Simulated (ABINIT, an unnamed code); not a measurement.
# Converging GW for BaTiO3 (P4mm) in ABINIT

Aim: raise bands and screening cutoff together for BaTiO3 (P4mm) and follow gap and time.

Main program and level: ABINIT 10.8.3; PBE and many-body steps on it, plane waves.

The database entry behind the starting cell differs from later determinations by our own check (c/a about 0.6 % short), so it need not match the best structure at ambient conditions.

**1. The starting structure**

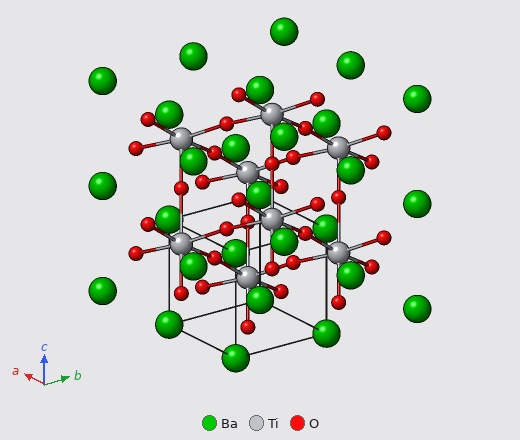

The starting structure, seen from a free direction (barium green, titanium light grey, oxygen red). 2×2×2 cells are drawn. Some periodic images of atoms are drawn too.

Coordinates:

```cif
data_structure
_symmetry_space_group_name_H-M 'P 1'
_symmetry_Int_Tables_number 1
_cell_length_a 3.9998
_cell_length_b 3.9998
_cell_length_c 4.0180
_cell_angle_alpha 90.000
_cell_angle_beta 90.000
_cell_angle_gamma 90.000
_cell_volume 64.28
loop_
_atom_site_label
_atom_site_type_symbol
_atom_site_fract_x
_atom_site_fract_y
_atom_site_fract_z
_atom_site_occupancy
Ba1 Ba 0.00000 0.00000 0.00000 1
Ti2 Ti 0.50000 0.50000 0.49000 1
O3 O 0.50000 0.50000 0.01900 1
O4 O 0.50000 0.00000 0.51700 1
O5 O 0.00000 0.50000 0.51700 1
```

The cell and positions come from the Crystallography Open Database and are kept as given unless a step says otherwise. Spin-orbit coupling is left out unless a step names it.

**2. Empty states on the mesh, 4×4×4 mesh, 269 bands**

This step: ABINIT 10.8.3; DFT, PBE, plane waves, norm-conserving pseudopotentials.

The sums over transitions need many empty states on a uniform mesh; this step solves for them.

The input, run.abi:

```
acell 3*1.0 Angstrom
rprim 
  3.999800000000 0.000000000000 0.000000000000
  0.000000000000 3.999800000000 0.000000000000
  0.000000000000 0.000000000000 4.018000000000
ntypat 3
znucl 56 22 8
natom 5
typat 1 2 3 3 3
xred 
  0.000000000000 0.000000000000 0.000000000000
  0.500000000000 0.500000000000 0.490000000000
  0.500000000000 0.500000000000 0.019000000000
  0.500000000000 0.000000000000 0.517000000000
  0.000000000000 0.500000000000 0.517000000000
pp_dirpath "pseudos"
pseudos "Ba.upf, Ti.upf, O.upf"
ecut 38
ngkpt 4 4 4
nshiftk 1
shiftk 0 0 0
kptopt 1
chksymbreak 0
irdden 1
istwfk *1
nband 269
prtvol 0
optdriver 6
gwr_task "HDIAGO"
paral_kgb 0
occopt 1
indata_prefix "in"
outdata_prefix "out"
tmpdata_prefix "tmp"
```

Command:

```sh
OMP_NUM_THREADS=1 mpirun -n 4 abinit run.abi > log
```

Output:

```text
.Version 10.8.3 of ABINIT. v10.8.2 released Aug 2026.

 Symmetries : space group P4 m m (# 99); Bravais tP (primitive tetrag.)
[... echo of the input left out ...]
== DATASET  1 ==================================================================
-   mpi_nproc: 4, omp_nthreads: 1 (-1 if OMP is not activated)

--- !DatasetInfo
iteration_state: {dtset: 1, }
dimensions: {natom: 5, nkpt: 18, mband: 269, nsppol: 1, nspinor: 1, nspden: 1, mpw: 4929, }
cutoff_energies: {ecut:  38.0, pawecutdg:  -1.0, }
[...]
Indirect band gap semiconductor
 Fundamental gap:     1.826 (eV)
   VBM:     6.633 (eV) at k: [ 5.0000E-01,  5.0000E-01,  5.0000E-01]
   CBM:     8.459 (eV) at k: [ 0.0000E+00,  0.0000E+00,  0.0000E+00]
 Direct gap:         2.106 (eV) at k: [ 0.0000E+00,  0.0000E+00,  0.0000E+00]

== END DATASET(S) ==============================================================
================================================================================

 -outvars: echo values of variables after computation  --------
           etotal      0.0000000000E+00
            nband         269
             nkpt          18
          spgroup          99
 [... the other variables as echoed above ...]

 Calculation completed.
```

The job ended after 5.1 min (4 MPI ranks of Arm Neoverse V2, shared host; peak memory 5.3 GiB; 21 min of CPU time).

This step gave:

```
gap                                                           : 1.826 eV
k of the valence top                                          : 0.5, 0.5, 0.5
k of the conduction bottom                                    : 0, 0, 0
least direct gap                                              : 2.106 eV
k points computed                                             : 18
lowest point of the top converged band, above the valence top : 125.6117 eV
```

On this mesh the gap is 1.826 eV.

The density comes from a self-consistent run that is not shown.

**3. Screening, 4×4×4 mesh, 50 bands, screening to 76.2 eV**

The RPA dielectric matrix is built and inverted for each q.

This step: RPA screening on PBE, plane waves, norm-conserving pseudopotentials.

run.abi, as its differences from that of step 2:

```diff
@@ -23,10 +23,11 @@
 chksymbreak 0
-irdden 1
 istwfk *1
-nband 269
-prtvol 0
-optdriver 6
-gwr_task "HDIAGO"
-paral_kgb 0
 occopt 1
+irdwfk 1
+optdriver 3
+nband 50
+ecuteps 2.8
+inclvkb 2
+awtr 1
+symchi 1
 indata_prefix "in"
```

Output:

```text
.Version 10.8.3 of ABINIT. v10.8.2 released Aug 2026.

 Symmetries : space group P4 m m (# 99); Bravais tP (primitive tetrag.)
[... echo of the input left out ...]
== DATASET  1 ==================================================================
-   mpi_nproc: 4, omp_nthreads: 1 (-1 if OMP is not activated)

--- !DatasetInfo
iteration_state: {dtset: 1, }
dimensions: {natom: 5, nkpt: 18, mband: 50, nsppol: 1, nspinor: 1, nspden: 1, mpw: 4929, }
cutoff_energies: {ecut:  38.0, pawecutdg:  -1.0, }
electrons: {nelect:   4.00000000E+01, charge:   0.00000000E+00, occopt:   1.00000000E+00, tsmear:   1.00000000E-02, }

 SCREENING: Calculation of the susceptibility and dielectric matrices

 Based on a program developped by R.W. Godby, V. Olevano, G. Onida, and L. Reining.
 Incorporated in ABINIT by V. Olevano, G.-M. Rignanese, and M. Torrent.
.Using double precision arithmetic ; gwpc =  8

[... cell and pseudopotentials left out ...]
--------------------------------------------------------------------------------

 ==== K-mesh for the wavefunctions ====
 Number of points in the irreducible wedge :    18
[... list of points left out ...]
 Together with  8 symmetry operations and time-reversal symmetry
 yields    64 points in the full Brillouin Zone.

 ==== Q-mesh for the screening function ====
 Number of points in the irreducible wedge :    18
[... list of points left out ...]
 Together with  8 symmetry operations and time-reversal symmetry
 yields    64 points in the full Brillouin Zone.

 setmesh: FFT mesh size selected  =    27x   27x   27
          total number of points  =        19683

 vcoul_init : cutoff-mode = AUXILIARY_FUNCTION
 q-points for optical limit:   1
     1)      0.000010    0.000020    0.000030

- screening: taking advantage of time-reversal symmetry
- Maximum band index for partially occupied states nbvw = 20
- Remaining bands to be divided among processors   nbcw = 30
- Number of bands treated by each node ~7

 Number of electrons calculated from density =   40.0000; Expected =   40.0000
 average of density, n =  0.092210
 r_s =    1.3731
 omega_plasma =   29.2917 [eV]

 calculating chi0 at frequencies [eV] :
  1    0.000000E+00    0.000000E+00
  2    0.000000E+00    2.929166E+01

--------------------------------------------------------------------------------
  q-point number  1        q = ( 0.000000, 0.000000, 0.000000) [r.l.u.]
--------------------------------------------------------------------------------
[... chi0 elements left out ...]
 For q-point:  0.000010 0.000020 0.000030
  dielectric constant =   6.2251
  dielectric constant without local fields =   6.6616

  Average fulfillment of the sum rule on Im[epsilon] for q-point    1 :     34.44  [%]
[... wings left out ...]
  q-point number  2        q = ( 0.250000, 0.000000, 0.000000) [r.l.u.]
--------------------------------------------------------------------------------
[... chi0 elements left out ...]
  Average fulfillment of the sum rule on Im[epsilon] for q-point    2 :     55.29  [%]

 [... 16 further q-points ...]
```

Wall time 33 s (4 MPI ranks); peak memory 1.1 GiB; 2.2 min of CPU time.

This step gave:

```
ε∞ with local fields, on this mesh, along the program's q direction : 6.225
the same without local fields                                       : 6.662
plasma frequency                                                    : 29.29 eV
plane waves in the screening matrix                                 : 93
```

Local fields lower ε∞ by 7 %. On a Γ-centred mesh this coarse the value itself is usually too large, while a short band sum pulls it down.

**4. 50 bands, 76.2 eV**

The self-energy is evaluated for the states that the input lists, and the levels follow from it, in one-shot runs by the linearised quasiparticle equation.

This step: G0W0 on PBE, plane waves, norm-conserving pseudopotentials.

run.abi, as its differences from that of step 3:

```diff
@@ -26,8 +26,17 @@
 irdwfk 1
-optdriver 3
+optdriver 4
 nband 50
+gwcalctyp 0
+ecutsigx 38
+symsigma 1
+nkptgw 2
+kptgw 
+  0.5000000000 0.5000000000 0.5000000000
+  0.0000000000 0.0000000000 0.0000000000
+bdgw 
+  18 23
+  19 23
 ecuteps 2.8
-inclvkb 2
-awtr 1
-symchi 1
+irdscr 1
+ppmodel 1
 indata_prefix "in"
```

Output:

```text
.Version 10.8.3 of ABINIT. v10.8.2 released Aug 2026.

 Symmetries : space group P4 m m (# 99); Bravais tP (primitive tetrag.)
[... echo of the input left out ...]
== DATASET  1 ==================================================================
-   mpi_nproc: 4, omp_nthreads: 1 (-1 if OMP is not activated)

--- !DatasetInfo
iteration_state: {dtset: 1, }
dimensions: {natom: 5, nkpt: 18, mband: 50, nsppol: 1, nspinor: 1, nspden: 1, mpw: 4929, }
cutoff_energies: {ecut:  38.0, pawecutdg:  -1.0, }
electrons: {nelect:   4.00000000E+01, charge:   0.00000000E+00, occopt:   1.00000000E+00, tsmear:   1.00000000E-02, }

 SIGMA: Calculation of the GW corrections

 Based on a program developped by R.W. Godby, V. Olevano, G. Onida, and L. Reining.
 Incorporated in ABINIT by V. Olevano, G.-M. Rignanese, and M. Torrent.
.Using double precision arithmetic ; gwpc =  8

[... cell and pseudopotentials left out ...]
--------------------------------------------------------------------------------

 ==== K-mesh for the wavefunctions ====
 Number of points in the irreducible wedge :    18
[... list of points left out ...]
 Together with  8 symmetry operations and time-reversal symmetry
 yields    64 points in the full Brillouin Zone.

 ==== Q-mesh for screening function ====
 Number of points in the irreducible wedge :    18
[... list of points left out ...]
 Together with  8 symmetry operations and time-reversal symmetry
 yields    64 points in the full Brillouin Zone.

 vcoul_init : cutoff-mode = AUXILIARY_FUNCTION
 q-points for optical limit:   1
     1)      0.000010    0.000020    0.000030
 setmesh: FFT mesh size selected  =    45x   45x   45
          total number of points  =        91125

 Number of electrons calculated from density =   40.0000; Expected =   40.0000
 average of density, n =  0.092210
 r_s =    1.3731
 omega_plasma =   29.2917 [eV]

 === KS Band Gaps ===
  >>>> For spin  1
   Minimum direct gap =   2.1061 [eV], located at k-point      :   0.0000  0.0000  0.0000
   Fundamental gap    =   1.8259 [eV], Top of valence bands at :   0.5000  0.5000  0.5000
                                       Bottom of conduction at :   0.0000  0.0000  0.0000
 SIGMA fundamental parameters:
 PLASMON POLE MODEL  1
 number of plane-waves for SigmaX                 4929
 number of plane-waves for SigmaC and W             93
 number of plane-waves for wavefunctions          4929
 number of bands                                    50
 number of independent spin polarizations            1
 number of spinorial components                      1
 number of k-points in IBZ                          18
 number of q-points in IBZ                          18
 number of symmetry operations                       8
 number of k-points in BZ                           64
 number of q-points in BZ                           64
 number of frequencies for dSigma/dE                 9
 frequency step for dSigma/dE [eV]                0.25
 number of omega for Sigma on real axis              0
 max omega for Sigma on real axis  [eV]           0.00
 zcut for avoiding poles [eV]                     0.10

 EPSILON^-1 parameters (SCR file):
 dimension of the eps^-1 matrix on file             93
 dimension of the eps^-1 matrix used                93
 number of plane-waves for wavefunctions          4929
 number of bands                                    50
 number of q-points in IBZ                          18
 number of frequencies                               2
 number of real frequencies                          1
 number of imag frequencies                          1

 matrix elements of self-energy operator (all in [eV])

 Perturbative Calculation

--- !SelfEnergy_ee
iteration_state: {dtset: 1, }
kpoint     : [   0.500,    0.500,    0.500, ]
spin       : 1
KS_gap     :    4.212
QP_gap     :    6.064
Delta_QP_KS:    1.853
data: !SigmaeeData |
     Band     E0 <VxcDFT>   SigX SigC(E0)      Z dSigC/dE  Sig(E)    E-E0       E
       18   6.549 -19.970 -25.000   5.453   0.760  -0.316 -19.648   0.321   6.870
       19   6.549 -19.970 -25.000   5.453   0.760  -0.316 -19.648   0.321   6.870
       20   6.633 -19.991 -25.032   5.484   0.759  -0.318 -19.655   0.335   6.968
       21  10.844 -21.880 -13.200  -5.669   0.727  -0.376 -19.692   2.188  13.033
       22  10.844 -21.880 -13.200  -5.669   0.727  -0.376 -19.692   2.188  13.033
       23  10.845 -21.881 -13.129  -5.759   0.721  -0.387 -19.722   2.158  13.004

--- !SelfEnergy_ee
iteration_state: {dtset: 1, }
kpoint     : [   0.000,    0.000,    0.000, ]
spin       : 1
KS_gap     :    2.106
QP_gap     :    3.670
Delta_QP_KS:    1.564
data: !SigmaeeData |
     Band     E0 <VxcDFT>   SigX SigC(E0)      Z dSigC/dE  Sig(E)    E-E0       E
       19   6.353 -20.076 -24.606   5.003   0.766  -0.305 -19.714   0.363   6.715
       20   6.353 -20.076 -24.606   5.003   0.766  -0.305 -19.714   0.363   6.715
       21   8.459 -18.809 -11.399  -4.922   0.774  -0.291 -16.883   1.927  10.385
       22   8.671 -19.000 -11.886  -4.616   0.773  -0.293 -17.069   1.932  10.602
       23   8.671 -19.000 -11.886  -4.616   0.773  -0.293 -17.069   1.932  10.602

== END DATASET(S) ==============================================================
================================================================================

 -outvars: echo values of variables after computation  --------
           etotal      0.0000000000E+00
            nband          50
             nkpt          18
          spgroup          99
 [... the other variables as echoed above ...]

 Calculation completed.
```

Run time: 5.2 s. Hardware: 4 MPI ranks; peak memory 1.1 GiB.

This step gave:

```yaml
g0w0_gap_on_the_points_computed: 3.417 eV
starting_gap_on_the_mesh: 1.826 eV
k_of_the_valence_top: 0.5, 0.5, 0.5
k_of_the_conduction_bottom: 0, 0, 0
z_at_the_valence_top: 0.759
z_at_the_conduction_bottom: 0.774
least_direct_g0w0_gap_on_the_computed_points: 3.67 eV
```

The gap on the mesh goes from 1.83 eV to 3.42 eV, a correction of +1.59 eV.

**5. Screening, 4×4×4 mesh, 118 bands, screening to 141.5 eV**

This step: RPA screening on PBE, plane waves, norm-conserving pseudopotentials.

run.abi, as its differences from that of step 4:

```diff
@@ -26,17 +26,8 @@
 irdwfk 1
-optdriver 4
-nband 50
-gwcalctyp 0
-ecutsigx 38
-symsigma 1
-nkptgw 2
-kptgw 
-  0.5000000000 0.5000000000 0.5000000000
-  0.0000000000 0.0000000000 0.0000000000
-bdgw 
-  18 23
-  19 23
-ecuteps 2.8
-irdscr 1
-ppmodel 1
+optdriver 3
+nband 118
+ecuteps 5.2
+inclvkb 2
+awtr 1
+symchi 1
 indata_prefix "in"
```

Output:

```text
.Version 10.8.3 of ABINIT. v10.8.2 released Aug 2026.

 Symmetries : space group P4 m m (# 99); Bravais tP (primitive tetrag.)
[... echo of the input left out ...]
== DATASET  1 ==================================================================
-   mpi_nproc: 4, omp_nthreads: 1 (-1 if OMP is not activated)

--- !DatasetInfo
iteration_state: {dtset: 1, }
dimensions: {natom: 5, nkpt: 18, mband: 118, nsppol: 1, nspinor: 1, nspden: 1, mpw: 4929, }
cutoff_energies: {ecut:  38.0, pawecutdg:  -1.0, }
electrons: {nelect:   4.00000000E+01, charge:   0.00000000E+00, occopt:   1.00000000E+00, tsmear:   1.00000000E-02, }

 SCREENING: Calculation of the susceptibility and dielectric matrices

 Based on a program developped by R.W. Godby, V. Olevano, G. Onida, and L. Reining.
 Incorporated in ABINIT by V. Olevano, G.-M. Rignanese, and M. Torrent.
.Using double precision arithmetic ; gwpc =  8

[... cell and pseudopotentials left out ...]
--------------------------------------------------------------------------------

 ==== K-mesh for the wavefunctions ====
 Number of points in the irreducible wedge :    18
[... list of points left out ...]
 Together with  8 symmetry operations and time-reversal symmetry
 yields    64 points in the full Brillouin Zone.

 ==== Q-mesh for the screening function ====
 Number of points in the irreducible wedge :    18
[... list of points left out ...]
 Together with  8 symmetry operations and time-reversal symmetry
 yields    64 points in the full Brillouin Zone.

 setmesh: FFT mesh size selected  =    30x   30x   30
          total number of points  =        27000

 vcoul_init : cutoff-mode = AUXILIARY_FUNCTION
 q-points for optical limit:   1
     1)      0.000010    0.000020    0.000030

- screening: taking advantage of time-reversal symmetry
- Maximum band index for partially occupied states nbvw = 20
- Remaining bands to be divided among processors   nbcw = 98
- Number of bands treated by each node ~24

 Number of electrons calculated from density =   40.0000; Expected =   40.0000
 average of density, n =  0.092210
 r_s =    1.3731
 omega_plasma =   29.2917 [eV]

 calculating chi0 at frequencies [eV] :
  1    0.000000E+00    0.000000E+00
  2    0.000000E+00    2.929166E+01

--------------------------------------------------------------------------------
  q-point number  1        q = ( 0.000000, 0.000000, 0.000000) [r.l.u.]
--------------------------------------------------------------------------------
[... chi0 elements left out ...]
 For q-point:  0.000010 0.000020 0.000030
  dielectric constant =   6.1760
  dielectric constant without local fields =   6.7373

  Average fulfillment of the sum rule on Im[epsilon] for q-point    1 :     63.52  [%]
[... wings left out ...]
  q-point number  2        q = ( 0.250000, 0.000000, 0.000000) [r.l.u.]
--------------------------------------------------------------------------------
[... chi0 elements left out ...]
  Average fulfillment of the sum rule on Im[epsilon] for q-point    2 :     75.76  [%]

 [... 16 further q-points ...]
```

Elapsed: 2.4 min, on 4 MPI ranks; peak memory 1.9 GiB; 9.8 min of CPU time.

Numbers from this step:

```
ε∞ with local fields, on this mesh, along the program's q direction : 6.176
the same without local fields                                       : 6.737
plasma frequency                                                    : 29.29 eV
plane waves in the screening matrix                                 : 251
```

[end of part 1 of 2]

[Paths, hosts, dates, memory and timing lines, banners, echoed tables and standing remarks are left out of the program output.]

[Logs are printed without paths, hosts, clocks, repeated set-up lines and the standing remarks that a program may print on its own settings, such as how far it seeks lower states.]

[Runs of the session that timed out or met a known fault of the program may be left out.]

[Hosts, paths, dates, database ids (printed as entryN), source tags and the programs' standing remarks are cut or masked in the printed files.]

[G0W0 gaps are taken among the corrected bands and points alone; a level outside them can change the order at an edge.]

[Where the unnamed code stands beside ABINIT at settings called matched, ABINIT's density can come from a denser mesh and the files from another edition; pairs whose starting gaps differed by over 0.03 eV were left out, so agreement reads better than it is.]
